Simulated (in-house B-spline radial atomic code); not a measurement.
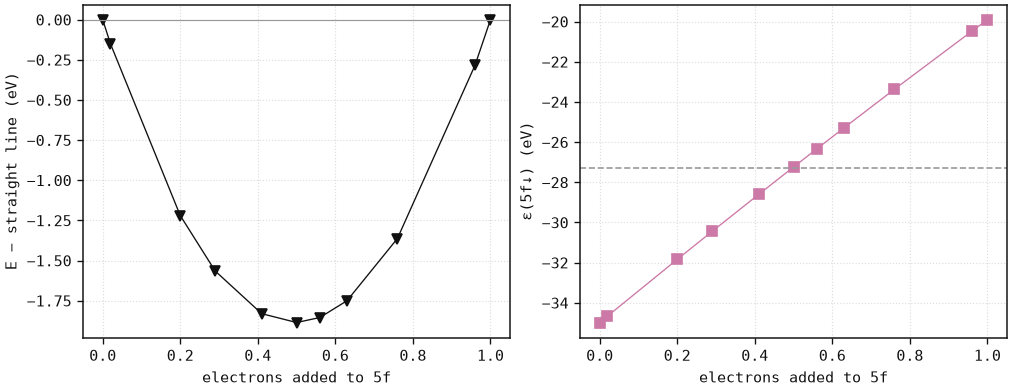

Level of theory: scalar-relativistic (spin-free one-electron X2C) SCAN, spin-polarised, spherical fractional occupations, Fermi nucleus, basis-set limit. Computed with an in-house B-spline radial code. The occupation of the 5f shell is varied from Md³⁺ ([Rn] 5f12 (high spin)) to Md²⁺ ([Rn] 5f13 (high spin)), with spherical fractional occupations. The plot shows the total energy less the straight line between the end points, and the eigenvalue of 5f↓ (the dashed line is minus the energy to take the whole electron out).

Q: What does the shape say about the method?

A: The curve is convex (below the straight line), with the largest deviation among the points computed, −1.89 eV, at 0.5. The end points differ by 27.3 eV, the energy to take the electron out. The eigenvalue, which is the slope of the energy (Janak's theorem), moves from −35.0 eV at 0 to −19.9 eV at 1; for a straight line it would stay constant, and a parabola would sag by an eighth of this change, scaled to a whole electron, 1.88 eV. Convexity is the mark of the delocalisation error, which puts fractional charges too low; for p, d and f shells the spherical spreading of the fraction adds to it.

Run times: 11 timed runs behind this took 0.63 to 0.87 s of wall time each (median 0.66 s), on one thread (processor not recorded).
